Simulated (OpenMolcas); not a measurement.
## Multiconfigurational calculation, with input and output: V⁴⁺

System: V⁴⁺, among 5 point charges of −2 e at 1.97 Å, trigonal bipyramid (D3h), axial distortion 1.09, whose field is part of the energies.
Method: state-averaged CASSCF, active space 1 electron in the shell 3d, basis ANO-RCC-VDZP, DKH2 scalar Hamiltonian, spin-orbit coupling by RASSI with atomic mean-field integrals (OpenMolcas).

Key numbers:

- outcome: converged
- energy of the lowest spin-free term: −955.08297 hartree
- energy of the lowest spin-orbit level: −955.08363 hartree
- largest spread among components of a term: 0.0 cm⁻¹
- hardware: 1 thread of Arm Neoverse V1, 24 GiB of memory available, shared host
- wall time: 1.6 s

Remarks:

To bear in mind: point charges lack covalency, field too small at true ligand charges.

The input:
```
&GATEWAY
Coord
1

V 0.0 0.0 0.0
Basis=ANO-RCC-VDZP
Group=NoSym
NoMove
AngMom=0.0 0.0 0.0
AMFI
XField
5 Angstrom 0
1.970000 0.000000 0.000000 -2.000000
-0.985000 1.706070 0.000000 -2.000000
-0.985000 -1.706070 0.000000 -2.000000
0.000000 0.000000 2.147300 -2.000000
0.000000 0.000000 -2.147300 -2.000000
&SEWARD
&RASSCF
FileOrb=start.orb
Symmetry=1
Spin=2
nActEl=1 0 0
Inactive=9
Ras2=5
CIRoot=5 5 1
SDav=5
CIMx=300
Iter=120 100
PrWF=0.3
OrbListing=Nothing
MaxOrb=0
>>> COPY $Project.JobIph JOB001
&RASSI
NrOfJobIphs=1 5
1 2 3 4 5
IphNames
JOB001
EJob
SpinOrbit
DIPRint=1.0
SOCoupling=1000.0
Subsets=2
Property=9
'ANGMOM' 1 'ANGMOM' 2 'ANGMOM' 3 'MLTPL  1' 1 'MLTPL  1' 2 'MLTPL  1' 3
'AMFI' 1 'AMFI' 2 'AMFI' 3
SOProperty=3
'ANGMOM' 1 'ANGMOM' 2 'ANGMOM' 3
```

The file start.orb holds starting orbitals from an earlier step. A driver script formed the levels outside the program, from RASSI's spin-orbit matrix and the active-space energies, averaged over the components of each term or state.

Run as:
```bash
OMP_NUM_THREADS=1 MOLCAS_MEM=1689 MOLCAS_PROJECT=a pymolcas a.inp > a.log  # once for each step of the input, in one work folder
```

The program's output (extracts):
```
--- SEWARD ---
Basis set label: V.ANO-RCC...5S4P2D1F.

      Electronic valence basis set:
      ------------------
      Associated Effective Charge  23.000000 au
      Associated Actual Charge     23.000000 au
      Nuclear Model: Point charge

      Shell  nPrim  nBasis  Cartesian Spherical Contaminant
         s      21       5        X
         p      15       4        X
         d      10       2                 X
         f       6       1                 X
                  Relativistic Douglas-Kroll-Hess integrals:
                    - DKH order of Hamiltonian: 2
                    - DKH order of Properties : 0
                  Atomic mean-field integrals
--- RASSCF ---
Wave function specifications:
      -----------------------------

      Number of closed shell electrons          18
      Number of electrons in active shells       1
      Max number of holes in RAS1 space          0
      Max nr of electrons in RAS3 space          0
      Number of inactive orbitals                9
      Number of active orbitals                  5
      Number of secondary orbitals              20
      Spin quantum number                      0.5
      State symmetry                             1
Orbital specifications:
      -----------------------

      Symmetry species                           1
                                                 a
      Frozen orbitals                            0
      Inactive orbitals                          9
      Active orbitals                            5
      RAS1 orbitals                              0
      RAS2 orbitals                              5
      RAS3 orbitals                              0
      Secondary orbitals                        20
      Deleted orbitals                           0
      Number of basis functions                 34
      Number of CSFs                             5
      Number of root(s) required                 5
      Iter CI   SX   CI       RASSCF       Energy    max ROT     max BLB   max BLB  Level Ln srch  Step   QN
          iter iter root      energy       change     param      element    value   shift minimum  type update
 Nr of preliminary CI iterations:   1
        1   1    7    0  -954.80401432    0.00E+00   2.95E-01*   9  22 1 -5.29E-01*  0.29   0.00    SX    NO
        2   1    7    0  -955.07595559   -2.72E-01* -2.12E-02    3  20 1 -4.90E-02*  0.42   0.00    SX    NO
        3   1    6    0  -955.07794036   -1.98E-03* -3.11E-03    7  20 1  6.57E-03*  0.42   0.00    SX    NO
        4   1    5    0  -955.07799429   -5.39E-05*  3.91E-04    8  10 1 -1.57E-03*  0.42   0.00    SX    NO
        5   1    5    0  -955.07799717   -2.88E-06* -1.70E-04    8  10 1 -7.02E-04*  0.42   1.44    LS   YES
        6   1    5    0  -955.07799746   -2.92E-07* -1.28E-04    8  10 1 -3.23E-04*  0.42   1.00    QN   YES
        7   1    5    0  -955.07799758   -1.12E-07* -6.18E-05    7  14 1  1.12E-04*  0.42   1.48    LS   YES
        8   1    4    0  -955.07799759   -1.33E-08*  1.12E-04    8  18 1 -2.64E-05   0.42   1.00    QN   YES
        9   1    4    0  -955.07799759   -1.72E-09   2.29E-05    9  22 1  4.21E-06   0.42   0.85    QN   YES
      Convergence after  9 iterations
       10   1    4    0  -955.07799759   -1.16E-10   2.29E-05    7  17 1 -8.28E-07   0.42   0.85    QN   YES
      Natural orbitals and occupation numbers for root  1
      sym 1:   0.000000   0.000000  -0.000000   1.000000   0.000000
      Natural orbitals and occupation numbers for root  2
      sym 1:   0.000000   1.000000   0.000000   0.000000   0.000000
      Natural orbitals and occupation numbers for root  3
      sym 1:  -0.000000   0.000000   0.000000   0.000000   1.000000
::    RASSCF root number  1 Total energy:   -955.08296784
::    RASSCF root number  2 Total energy:   -955.08296784
::    RASSCF root number  3 Total energy:   -955.07753239
::    RASSCF root number  4 Total energy:   -955.07753239
::    RASSCF root number  5 Total energy:   -955.06898750
--- RASSI ---
SPIN-FREE ENERGIES:
  (Shifted by EMIN (a.u.) =       -955.0829678356)

 SF State       Relative EMIN(au)   Rel lowest level(eV)    D:o, cm**(-1)      L_eff

     1             0.0000000000        0.0000000000              0.0000         2.0
     2             0.0000000000        0.0000000000              0.0000         2.0
     3             0.0054354424        0.1479059235           1192.9417         2.0
     4             0.0054354431        0.1479059420           1192.9419         2.0
     5             0.0139803309        0.3804241852           3068.3280         2.0
     Dipole printing threshold changed to   1.00000000E+00

++ Dipole transition strengths (spin-free states):
   -----------------------------------------------
     for osc. strength at least  1.00000000E+00

  ( Max oscillator strength is only    1.5942512809372138E-008 )
--
Eigenvalues of complex Hamiltonian:
   -----------------------------------
  (Shifted by EMIN (a.u.) =       -955.0829678356)

 SO State       Relative EMIN(au)   Rel lowest level(eV)    D:o, cm**(-1)     J-value

     1            -0.0006597176        0.0000000000              0.0000         1.8
     2            -0.0006597176        0.0000000000              0.0000         1.8
     3             0.0002539184        0.0248613017            200.5199         1.6
     4             0.0002539184        0.0248613017            200.5199         1.6
     5             0.0046415485        0.1442547996           1163.4934         1.5
     6             0.0046415485        0.1442547996           1163.4934         1.5
     7             0.0065140909        0.1952092737           1574.4690         1.2
     8             0.0065140909        0.1952092737           1574.4690         1.2
     9             0.0141013763        0.4016698287           3239.6857         2.2
    10             0.0141013763        0.4016698287           3239.6857         2.2
Weights of the five most important spin-orbit-free states for each spin-orbit state.

 SO State  Total energy (au)           Spin-free states, spin, and weights
 -------------------------------------------------------------------------------------------------------
    1        -0.000660       1 0.5  0.4959    2 0.5  0.4959    5 0.5  0.0082    3 0.5  0.0000    4 0.5  0.0000
    2        -0.000660       1 0.5  0.4959    2 0.5  0.4959    5 0.5  0.0082    3 0.5  0.0000    4 0.5  0.0000
    3         0.000254       2 0.5  0.4676    1 0.5  0.4676    3 0.5  0.0324    4 0.5  0.0324    5 0.5  0.0000
    4         0.000254       2 0.5  0.4676    1 0.5  0.4676    3 0.5  0.0324    4 0.5  0.0324    5 0.5  0.0000
    5         0.004642       3 0.5  0.4676    4 0.5  0.4676    1 0.5  0.0324    2 0.5  0.0324    5 0.5  0.0000
    6         0.004642       3 0.5  0.4676    4 0.5  0.4676    1 0.5  0.0324    2 0.5  0.0324    5 0.5  0.0000
    7         0.006514       4 0.5  0.5000    3 0.5  0.5000    2 0.5  0.0000    1 0.5  0.0000    5 0.5  0.0000
    8         0.006514       4 0.5  0.5000    3 0.5  0.5000    2 0.5  0.0000    1 0.5  0.0000    5 0.5  0.0000
    9         0.014101       5 0.5  0.9918    2 0.5  0.0041    1 0.5  0.0041    4 0.5  0.0000    3 0.5  0.0000
   10         0.014101       5 0.5  0.9918    2 0.5  0.0041    1 0.5  0.0041    4 0.5  0.0000    3 0.5  0.0000
 -------------------------------------------------------------------------------------------------------
```

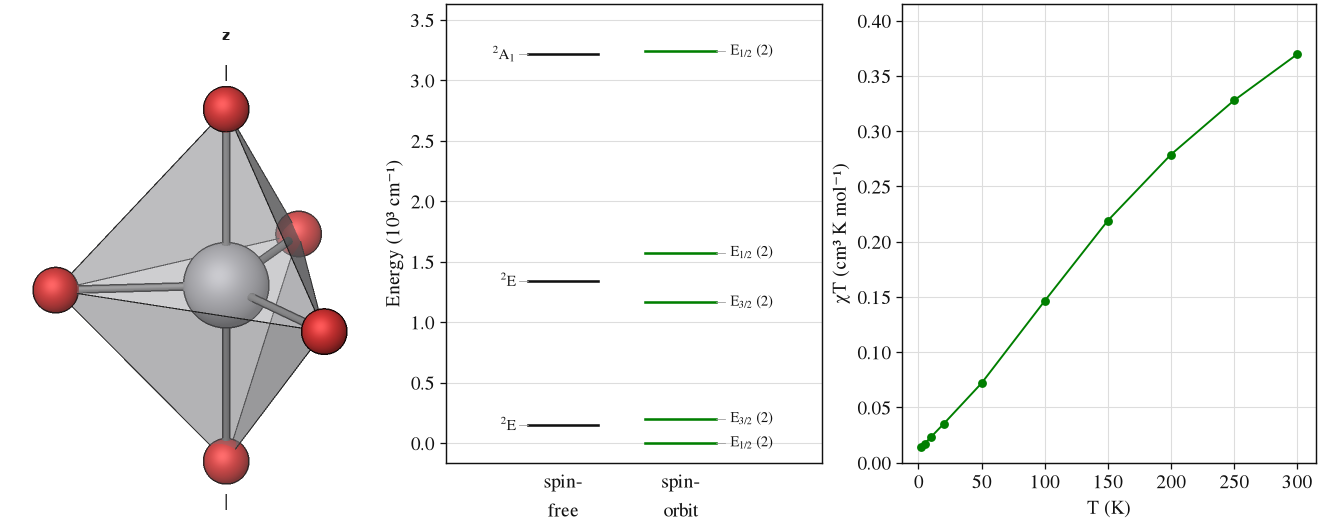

Figure 1. V⁴⁺ (3d) among 5 point charges of −2 e at 1.97 Å, arranged as: trigonal bipyramid (D3h), axial distortion 1.09, with its levels and susceptibility. Labels give the representation in O, Td, D4 or D3 as the site allows (double group for half-integer spin) where it could be assigned and, in brackets, the degeneracy; spin-free states, where drawn, share the zero of the spin-orbit levels. Powder susceptibility by Van Vleck's formula. The ground level is E₁/₂, a Kramers doublet, 100 % from states of spin multiplicity 2. Its principal g values are 0.01, 0.43 and 0.43, easy-plane. The next level lies at 201 cm⁻¹ (E₃/₂). The lowest spin-free state is ²E, from the free-ion D term; of the same spin there follow at 1,190 cm⁻¹ (²E) and 3,070 cm⁻¹ (²A₁) above it. χT is 0.0137 cm³ K mol⁻¹ at 2 K and 0.369 at 300 K, an effective moment of 1.72 μB.
